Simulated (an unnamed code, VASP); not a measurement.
**CdSe (Cadmoselite): VASP beside the unnamed code**

Wanted: the spread between two codes on one cell, functional and k mesh. The cell comes out of the VASP series on this material, whose earlier steps may have relaxed, scaled or displaced it; both programs get it as it stands.

Program: the unnamed code. Level of theory: plane waves, with VASP 6.6.1 beside it; relaxation of cell and atoms at PBE and relaxation of cell and atoms at r2SCAN with rVV10. Results are calculated unless marked as measured.

### 1. Set-up

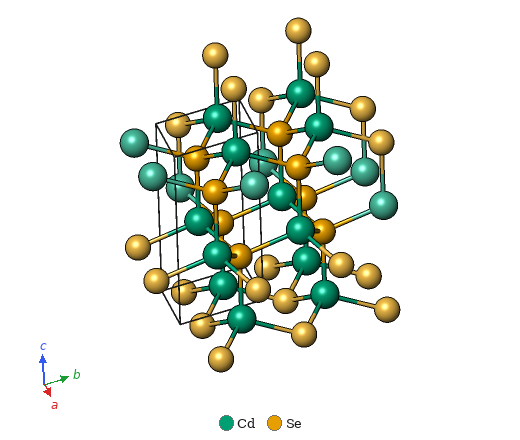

Start, viewed slightly off an axis; cadmium teal, selenium orange. 2×2×1 cells are drawn. Some periodic images of atoms are drawn too.

### 2. The unnamed code: relaxation of cell and atoms, PBE

The unnamed code runs on its default PAW (the set named soft_2) files.

The relaxed volume is the usual yardstick between codes: its relative difference is about their pressure difference at one cell divided by the bulk modulus.

Input file input.yaml:

```yaml
crystal:
  lattice:
    - [4.3874027591, 0.0, 0.0]
    - [-2.1937013796, 3.799602246, 0.0]
    - [0.0, 0.0, 7.1554381798]
  atoms:
    - { symbol: Cd, position: [0.6666666667, 0.3333333333, 0.5005244393] }
    - { symbol: Cd, position: [0.3333333333, 0.6666666667, 0.0005244393] }
    - { symbol: Se, position: [0.6666666667, 0.3333333333, 0.8762655607] }
    - { symbol: Se, position: [0.3333333333, 0.6666666667, 0.3762655607] }
hamiltonian:
  xc: pbe
  pseudopotentials: { kind: paw }
kpoints:
  mp_grid: { grid: [6, 6, 4] }
scf:
  occupations: { method: gaussian, width: 0.03 }
relax:
  f_tol: 0.01
  max_steps: 60
  cell: { stress_tol: 0.05 }
output:
  forces: true
  stress: true
```

Command:

```
> dft run input.yaml --threads 4 --pin off --max-ram 9216MiB --backend cpu --events-out ev --progress --plain --runs-dir out
```

Numbers of over 12 decimals in the logs are rounded to 6 here.

What it wrote:

```text
Engine: dft, x86_64-unknown-linux-gnu
Pseudopotentials: kind: paw
Pseudopotential: Cd, paw, valence charge 20, recommended cutoff 420 eV (normal), Cd.paw
Pseudopotential: Se, paw, valence charge 16, recommended cutoff 420 eV (normal), Se.paw
Functional definition: PBE
  parameter kappa = 0.804
  parameter beta = 0.066725
  exchange = pbe_x(kappa = kappa, mu = beta*pi^2/3)
  correlation = pbe_c(beta = beta)
Crystal: 4 atoms, lattice volume = 119.284 Å³
Basis set: ecut = 420 eV, 2333 PW (Γ), exchange–correlation on 60×60×96 points (8 copies of the dense FFT grid, shifted against one another)
Bands: 44, of which v1, the nominal top of the filled ones, is band 36 counted from 1 (35 counted from 0)
Symmetry: 12 space group operations
Space group: P63mc (ITA 186), of the structure as read, at distance tolerance 4.9e-5 Å
k-points: 21 of 144 (time reversal used)
Non-local potential: Cd, projectors of the file, l = 0: 3, l = 1: 2, l = 2: 2, l = 3: 1
Non-local potential: Se, projectors of the file, l = 0: 2, l = 1: 2, l = 2: 3, l = 3: 1
PAW form: soft (Blöchl's): semilocal exchange-correlation on the pseudo side does not see the compensation charge
PAW one-centre angular grid: Cd, 590 points (default); XC on 64 Gauss nodes
PAW one-centre angular grid: Se, 590 points (default); XC on 64 Gauss nodes
Initial density: superposition of atomic densities (neutral atoms: chi_scale 0, normalization atom), corrected by the library's trained network
Initial wavefunctions: pseudopotential atomic-orbital guess
Functional: x = pbe(κ = 0.804, μ = 0.219515), c = pbe(β = 0.066725)
SCF iter   1: F=—  HF=-27449.583767 eV  |F-HF|=—  |Δ(HF+E_count)|=         —  Δρ=9.65e-4  dr2=2.31e-3  ethr=1.77e-3  ⟨swp⟩=6.3  Hψ=3371  notcnv=0  defer=9
preconditioner: auto → Resta (q_TF=auto, 2.508 Å⁻¹)  ε∞=3.9  [insulator: Δε(μ)=0.521 eV  Ē_g=11.895 eV  σ=0.030 eV  W_gap=1.00  n_scr=34 (ndim 8)  ℏωp=20.4 eV  f_vac=0.220  D(μ)=0.00/eV (n_scr^D=0)  ε∞_Penn≈3.9]
SCF iter   2: F=—  HF=-27449.584637 eV  |F-HF|=—  |Δ(HF+E_count)|=   8.71e-4  Δρ=5.32e-4  dr2=6.50e-4  ethr=3.21e-6  ⟨swp⟩=2.0  Hψ=1514  notcnv=0  defer=41
SCF iter   3: F=—  HF=-27449.584694 eV  |F-HF|=—  |Δ(HF+E_count)|=   5.62e-5  Δρ=2.02e-4  dr2=3.97e-5  ethr=9.03e-7  ⟨swp⟩=2.0  Hψ=1268  notcnv=0  defer=41
SCF iter   4: F=—  HF=-27449.584677 eV  |F-HF|=—  |Δ(HF+E_count)|=   1.69e-5  Δρ=1.00e-4  dr2=1.42e-5  ethr=5.51e-8  ⟨swp⟩=2.0  Hψ=1445  notcnv=0  defer=41
SCF iter   5: F=—  HF=-27449.584700 eV  |F-HF|=—  |Δ(HF+E_count)|=   2.31e-5  Δρ=4.37e-5  dr2=3.31e-6  ethr=1.97e-8  ⟨swp⟩=2.0  Hψ=1237  notcnv=0  defer=41
SCF iter   6: F=—  HF=-27449.584701 eV  |F-HF|=—  |Δ(HF+E_count)|=   1.12e-6  Δρ=1.07e-5  dr2=1.23e-7  ethr=4.60e-9  ⟨swp⟩=2.0  Hψ=1237  notcnv=0  defer=41
SCF iter   7: F=-27449.584701 eV  HF=-27449.584701 eV  |F-HF|=1.59e-9  |Δ(HF+E_count)|=   3.13e-7  Δρ=4.16e-6  dr2=1.78e-8  ethr=1.39e-10  ⟨swp⟩=4.0  Hψ=2967  notcnv=0
SCF 1 converged in 7 iterations: F = -27449.584701 eV  dr2 = 1.78e-8
  greatest PAW one-centre occupation: 1.000 electrons in one spin orbital (limit 2), on the Cd atom at site 0 (counted from 0), in its partial waves of l = 0
relax step   1: F+E_penalty+E_count = -27449.58470125 eV  Δ(F+E_penalty+E_count) = +0.000e0 eV  max|allowed force component| = 4.196e-3 eV/Å  Δτ_max = 0.0000 Å  P = -0.094 GPa  Ω = 119.284 Å³  (7 SCF iters, dr2 threshold 1.00e-7 eV, accepted)
[...]
relax step   2: F+E_penalty+E_count = -27449.58484195 eV  Δ(F+E_penalty+E_count) = -1.407e-4 eV  max|allowed force component| = 4.762e-4 eV/Å  Δτ_max = 0.0003 Å  P = +0.040 GPa  Ω = 118.926 Å³  energy of the carried Pulay correction = +7.360e-5 eV  (5 SCF iters, dr2 threshold 2.93e-8 eV, accepted)
[...]
relax step   3: F+E_penalty+E_count = -27449.58477504 eV  Δ(F+E_penalty+E_count) = +6.691e-5 eV  max|allowed force component| = 4.834e-4 eV/Å  Δτ_max = 0.0000 Å  P = +0.040 GPa  Ω = 118.926 Å³  stress off target by 4.00e-2 GPa  SCF on the basis re-selected at this cell (its energy is not comparable with the rows above)  (5 SCF iters)
basis re-selected at this cell: Δ(F+E_penalty+E_count) = +6.691e-5 eV, ΔP = +0.000 GPa vs the last step (what re-selecting the basis moved, of the pressure what is left beyond the Pulay correction that the steps carried, after the strain that the cell walked since its last selection, with what the two solves' SCF thresholds leave and, on support functions, any second-order correction that the steps lacked; it is no m [...]
SCF converged after 5 iterations
Free energy (F): -27449.584775 eV
Harris-Foulkes:  -27449.584775 eV  (|F-HF|=7.28e-12)
Internal energy: -27449.584775 eV  (E = F + TS)
E sigma→0 (E₀):  -27449.584775 eV
Fermi energy:    6.980158 eV
--- Per-component energies (eV) ---
  E_band       = -1826.549426
  E_kinetic    = 1245.649551
  E_local      = -13032.273475  (includes V_loc(G=0)·N_el)
  E_nonlocal   = -1124.279252
  E_hartree    = 6183.091152
  E_xc         = -561.058086
  E_vxc        = -638.443474  (∫ρ·V_xc dr)
  E_paw        = -11989.830204  (= ΣΔE_a)
  E_vpaw       = -643.383690  (= ΣTr[D̂ρ^β])
  E_aug_tail   = -0.001228  (compensation charges beyond the density's cutoff)
  E_ewald      = -8170.883234
  E_smearing   = -0.000000  (= −TS)
  E_closure    = -0.000000  (closes the sum)
  Σ components = -27449.584775   (vs F -27449.584775, Δ=0.00e0)
--- Forces (eV/Å), atoms counted from 1 ---
  atom   1  Cd     0.00000000    -0.00000000     0.00048377
  atom   2  Cd    -0.00000000     0.00000000     0.00048377
  atom   3  Se     0.00000000    -0.00000000    -0.00048298
  atom   4  Se     0.00000000     0.00000000    -0.00048298
  max |Σ_I F_I| component: 1.57e-6 eV/Å
--- Stress (GPa, compression-positive) ---
        0.040008       0.000000       0.000000
        0.000000       0.040008       0.000000
        0.000000       0.000000       0.039780
  P = ⅓ Tr σ = 0.0399 GPa (0.399 kbar)
--- Relaxed structure (2 steps of the walk, 2 accepted, 1 SCFs on fresh bases) ---
  F+E_penalty+E_count = -27449.58477504 eV   max|allowed force component| = 4.834e-4 eV/Å   (the final SCF, on the basis selected at the relaxed cell)
  cell:  # Å, volume = 118.9264 Å³
    - [4.382399, 2.8834260593108716e-11, -3.002289406402385e-19]
    - [-2.191199, 3.795269, 1.0465052122756295e-19]
    - [-4.89644954542623e-19, 0, 7.150295]
  atoms:
    - { symbol: Cd, position: [0.666667, 0.333333, 0.500488] }
    - { symbol: Cd, position: [0.333333, 0.666667, 0.000487617] }
    - { symbol: Se, position: [0.666667, 0.333333, 0.876302] }
    - { symbol: Se, position: [0.333333, 0.666667, 0.376302] }
```

It took 5.4 s on 4 threads of Intel Xeon at 2.60GHz (Ice Lake), shared host; peak memory 0.52 GiB; 16 s of CPU time.

### 3. VASP: relaxation of cell and atoms, PBE

The same cell, functional, mesh and smearing now go to VASP, with its own data sets and cutoff.

Lines of VASP's logs that name or quote its potential files are left out.

Input file INCAR:

```
SYSTEM = CdSe
PREC = Accurate
ENCUT = 450
EDIFF = 1E-06
NELM = 100
ISMEAR = 0
SIGMA = 0.03
LREAL = .FALSE.
ALGO = Normal
GGA = PE
NBANDS = 24
LORBIT = 11
LWAVE = .FALSE.
LCHARG = .FALSE.
KPAR = 8
IBRION = 2
NSW = 50
ISIF = 3
EDIFFG = -0.006
```

Input file POSCAR:

```
CdSe
1.0
    4.3874027591      0.0000000000      0.0000000000
   -2.1937013796      3.7996022460      0.0000000000
    0.0000000000      0.0000000000      7.1554381798
Cd Se
2 2
Direct
    0.6666666667      0.3333333333      0.5005244393
    0.3333333333      0.6666666667      0.0005244393
    0.6666666667      0.3333333333      0.8762655607
    0.3333333333      0.6666666667      0.3762655607
```

Input file KPOINTS:

```
Automatic mesh
0
Gamma
6 6 4
0 0 0
```

The projector-augmented-wave data sets are Cd and Se (PBE family, release 64).

Command:

```
> mpirun -np 8 vasp_std
```

What it wrote:

```text
[banner, memory and clock lines left out]
running    8 mpi-ranks, on    1 nodes
 distrk:  each k-point on    1 cores,    8 groups
 distr:  one band on    1 cores,    1 groups

 POSCAR found type information on POSCAR CdSe
 POSCAR found :  2 types and       4 ions
|                                                                             |
|           W    W    AA    RRRRR   N    N  II  N    N   GGGG   !!!           |
|           W    W   A  A   R    R  NN   N  II  NN   N  G    G  !!!           |
|           W    W  A    A  R    R  N N  N  II  N N  N  G       !!!           |
|           W WW W  AAAAAA  RRRRR   N  N N  II  N  N N  G  GGG   !            |
|           WW  WW  A    A  R   R   N   NN  II  N   NN  G    G                |
|           W    W  A    A  R    R  N    N  II  N    N   GGGG   !!!           |
|                                                                             |
|     For optimal performance we recommend to set                             |
|       NCORE = 2 up to number-of-cores-per-socket                            |
|     NCORE specifies how many cores store one orbital (NPAR=cpu/NCORE).      |
|     This setting can greatly improve the performance of VASP for DFT.       |
|     The default, NCORE=1 might be grossly inefficient on modern             |
|     multi-core architectures or massively parallel machines. Do your        |
|     Unfortunately you need to use the default for GW and RPA                |
|     calculations (for HF NCORE is supported but not extensively tested      |
|     yet).                                                                   |
|                                                                             |

 LDA part: xc-table for (Slater+PW92), standard interpolation
 POSCAR, INCAR and KPOINTS ok, starting setup
 FFT: planning ... GRIDC
 FFT: planning ... GRID_SOFT
 FFT: planning ... GRID
 WAVECAR not read
 entering main loop
       N       E                     dE             d eps       ncg     rms          rms(c)
DAV:   1     0.219246450346E+03    0.21925E+03   -0.15826E+04  1008   0.119E+03
DAV:   2    -0.545465811319E+00   -0.21979E+03   -0.21451E+03  1152   0.308E+02
DAV:   3    -0.116856964144E+02   -0.11140E+02   -0.11109E+02  1232   0.699E+01
DAV:   4    -0.117616064599E+02   -0.75910E-01   -0.75901E-01  1144   0.577E+00
DAV:   5    -0.117622136130E+02   -0.60715E-03   -0.60706E-03  1256   0.461E-01    0.778E+00
DAV:   6    -0.110197756532E+02    0.74244E+00   -0.14962E+00  1176   0.114E+01    0.625E+00
DAV:   7    -0.109881630424E+02    0.31613E-01   -0.52060E-01  1120   0.374E+00    0.260E+00
DAV:   8    -0.109878939163E+02    0.26913E-03   -0.48330E-02  1080   0.227E+00    0.347E-01
DAV:   9    -0.109878411470E+02    0.52769E-04   -0.74070E-03  1264   0.994E-01    0.943E-02
DAV:  10    -0.109880410634E+02   -0.19992E-03   -0.89794E-04  1096   0.317E-01    0.743E-02
DAV:  11    -0.109881370132E+02   -0.95950E-04   -0.23881E-04  1072   0.944E-02    0.223E-02
DAV:  12    -0.109881172887E+02    0.19725E-04   -0.71414E-05  1256   0.823E-02    0.698E-03
DAV:  13    -0.109881202529E+02   -0.29642E-05   -0.15565E-05  1096   0.194E-02    0.887E-03
DAV:  14    -0.109881199683E+02    0.28455E-06   -0.85393E-07   864   0.517E-03
   1 F= -.10988120E+02 E0= -.10988120E+02  d E =-.109881E+02
 curvature:   0.00 expect dE= 0.000E+00 dE for cont linesearch  0.000E+00
 trial: gam= 0.00000 g(F)=  0.252E-05 g(S)=  0.325E-04 ort = 0.000E+00 (trialstep = 0.100E+01)
 search vector abs. value=  0.350E-04
 bond charge predicted
       N       E                     dE             d eps       ncg     rms          rms(c)
DAV:   1    -0.109884475525E+02   -0.32730E-03   -0.82842E-03  1032   0.835E-01    0.132E-01
DAV:   2    -0.109881809847E+02    0.26657E-03   -0.77665E-04  1104   0.318E-01    0.443E-02
DAV:   3    -0.109881481803E+02    0.32804E-04   -0.72263E-05  1152   0.661E-02    0.374E-02
DAV:   4    -0.109881383441E+02    0.98362E-05   -0.98162E-06  1144   0.207E-02    0.617E-03
DAV:   5    -0.109881372943E+02    0.10498E-05   -0.19813E-06   656   0.153E-02    0.274E-03
DAV:   6    -0.109881371580E+02    0.13624E-06   -0.37299E-07   536   0.606E-03
   2 F= -.10988137E+02 E0= -.10988137E+02  d E =-.171897E-04
 trial-energy change:   -0.000017  1 .order   -0.000018   -0.000035   -0.000000
 step:   1.0032(harm=  1.0032)  dis= 0.00017  next Energy=   -10.988138 (dE=-0.175E-04)
 reached required accuracy - stopping structural energy minimisation
```

Parts of OUTCAR (step 3):

```text
ion  position               nearest neighbor table
   1  0.667  0.333  0.501-   4 2.68   4 2.68   4 2.68   3 2.69
   2  0.333  0.667  0.001-   3 2.68   3 2.68   3 2.68   4 2.69
   3  0.667  0.333  0.876-   2 2.68   2 2.68   2 2.68   1 2.69
   4  0.333  0.667  0.376-   1 2.68   1 2.68   1 2.68   2 2.69

  LATTYP: Found a hexagonal cell.
 ALAT       =     4.3874027591
 C/A-ratio  =     1.6309052468

 Subroutine GETGRP returns: Found 12 space group operations
 (whereof  6 operations were pure point group operations)

The static configuration has the point symmetry C_3v.
 The point group associated with its full space group is C_6v.

 Found     21 irreducible k-points:

   k-points           NKPTS =     21   k-points in BZ     NKDIM =     21   number of bands    NBANDS=     24

   dimension x,y,z NGX =    30 NGY =   30 NGZ =   50
   dimension x,y,z NGXF=    60 NGYF=   60 NGZF=  100

   ENCUT  =  450.0 eV  33.07 Ry    5.75 a.u.   7.59  7.59 12.38*2*pi/ulx,y,z

   NELECT =      36.0000    total number of electrons

 k-points in reciprocal lattice and weights: Automatic mesh
   0.00000000  0.00000000  0.00000000       0.007
   0.16666667 -0.00000000  0.00000000       0.042
   0.33333333  0.00000000  0.00000000       0.042
   0.50000000  0.00000000  0.00000000       0.021
   0.16666667  0.16666667  0.00000000       0.042
   0.33333333  0.16666667  0.00000000       0.083
   0.33333333  0.33333333  0.00000000       0.014
   0.00000000  0.00000000  0.25000000       0.014
   0.16666667 -0.00000000  0.25000000       0.083
[...]
0.33333333  0.16666667  0.50000000       0.083
   0.33333333  0.33333333  0.50000000       0.014

 average (electrostatic) potential at core
       1 -40.3362       2 -40.3362       3 -56.7799       4 -56.7799

 E-fermi :   0.6449

 k-point     1 :       0.0000    0.0000    0.0000
  band No.  band energies     occupation
    ...
     14      -0.1895      2.00000
     15      -0.1895      2.00000
     16       0.4534      2.00000
     17       0.4950      2.00000
     18       0.4950      2.00000
     19       1.0280      0.00000
     20       2.6301      0.00000
     21       6.3441      0.00000
     22       6.3441      0.00000
     23       6.6195      0.00000
    ...

 k-point     2 :       0.1667   -0.0000    0.0000
  band No.  band energies     occupation
    ...
     14      -1.1545      2.00000
     15      -0.8585      2.00000
     16      -0.4758      2.00000
     17       0.2695      2.00000
     18       0.3223      2.00000
     19       2.3367      0.00000
     20       3.5400      0.00000
     21       5.7371      0.00000
     22       6.6848      0.00000
     23       6.6873      0.00000
    ...

 k-point     3 :       0.3333    0.0000    0.0000
  band No.  band energies     occupation
    ...
     14      -2.3617      2.00000
     15      -1.9261      2.00000
     16      -0.9583      2.00000
     17      -0.2631      2.00000
     18      -0.0190      2.00000
     19       3.3302      0.00000
     20       3.9120      0.00000
     21       5.5309      0.00000
     22       6.2214      0.00000
     23       6.9570      0.00000
    ...

  Total       -0.0019478     -0.0019478      0.0015238      0.0000000     -0.0000000      0.0000000
  in kB       -0.0261376     -0.0261376      0.0204484      0.0000000     -0.0000000      0.0000000
  external PRESSURE =      -0.0106090 kB  Pullay stress =       0.0000000 kB

  energy-cutoff  :      450.00
  volume of cell :      119.39
      direct lattice vectors                 reciprocal lattice vectors
     4.388180790 -0.000000000  0.000000000     0.227884868  0.131569390  0.000000000
    -2.194090395  3.800276041  0.000000000     0.000000000  0.263138780  0.000000000
     0.000000000  0.000000000  7.159540769     0.000000000  0.000000000  0.139673763

 POSITION                                       TOTAL-FORCE (eV/Angst)
 -----------------------------------------------------------------------------------
      2.19409      1.26676      3.58335        -0.000000     -0.000000      0.000103
     -0.00000      2.53352      0.00358         0.000000      0.000000      0.000103
      2.19409      1.26676      6.27383         0.000000      0.000000     -0.000103
     -0.00000      2.53352      2.69406        -0.000000      0.000000     -0.000103
 -----------------------------------------------------------------------------------
    total drift:                               -0.000000     -0.000000      0.000754

  FREE ENERGIE OF THE ION-ELECTRON SYSTEM (eV)
  ---------------------------------------------------
  free  energy   TOTEN  =       -10.9881371580 eV

  energy  without entropy=      -10.9881371580  energy(sigma->0) =      -10.98813716

 reached required accuracy - stopping structural energy minimisation

 total charge
# of ion       s       p       d       tot
------------------------------------------
    1        0.435   0.282   9.555  10.272
    2        0.435   0.282   9.555  10.272
    3        1.445   2.369   0.018   3.833
    4        1.445   2.369   0.018   3.833
--------------------------------------------------
tot          3.760   5.303  19.146  28.209

[... 3 further parts left out ...]
```

CONTCAR:

```
CdSe
   1.00000000000000
     4.3881807904521608   -0.0000000000000102    0.0000000000000000
    -2.1940903952760977    3.8002760409159091    0.0000000000000000
     0.0000000000000000    0.0000000000000000    7.1595407690584674
  Cd              Se
     2     2
Direct
     0.6666666667000030    0.3333333332999970    0.5005000918965867
     0.3333333332999970    0.6666666667000030    0.0005000918965867
     0.6666666667000030    0.3333333332999970    0.8762899081034130
     0.3333333332999970    0.6666666667000030    0.3762899081034130
```

### 4. Side by side

Known differences besides the PAW data sets themselves: both relaxations stop at a tolerance, which leaves soft axes loose, and VASP keeps its plane-wave basis; the data sets hold 72 valence electrons in the unnamed code (default PAW (the set named soft_2) files) and 36 in VASP; the cutoff is 420 eV in the unnamed code and 450 eV in VASP; VASP leaves aspherical gradient terms in its spheres out (LASPH is not set), the unnamed code keeps them; the unnamed code adds a Pulay correction to the stress that steers its cell, VASP none. Total energies have different zeros and are not compared.

The two programs side by side:

```csv
quantity,unnamed code,VASP,difference
volume (Å³),118.93,119.39,-0.39 %
"edge a after relaxation, in the typed setting (Å)",4.382,4.388,-0.13 %
"edge c after relaxation, in the typed setting (Å)",7.150,7.160,-0.13 %
```

The walks stopped with 0.04 GPa left in the unnamed code and 0.00 GPa in VASP; each walk ends within a tolerance, so the volume difference is uncertain by about these residues over the bulk modulus, most in soft cells.

(Continued in part 2 of 2.)

[Lines on the potential files, build, host, timing and source positions are cut from VASP's logs without a mark.]

[Logs are printed without paths, hosts, clocks, repeated set-up lines and the standing remarks that a program may print on its own settings, such as how far it seeks lower states.]

[Hosts, paths, dates, database ids (printed as entryN), source tags and the programs' standing remarks are cut or masked in the printed files.]
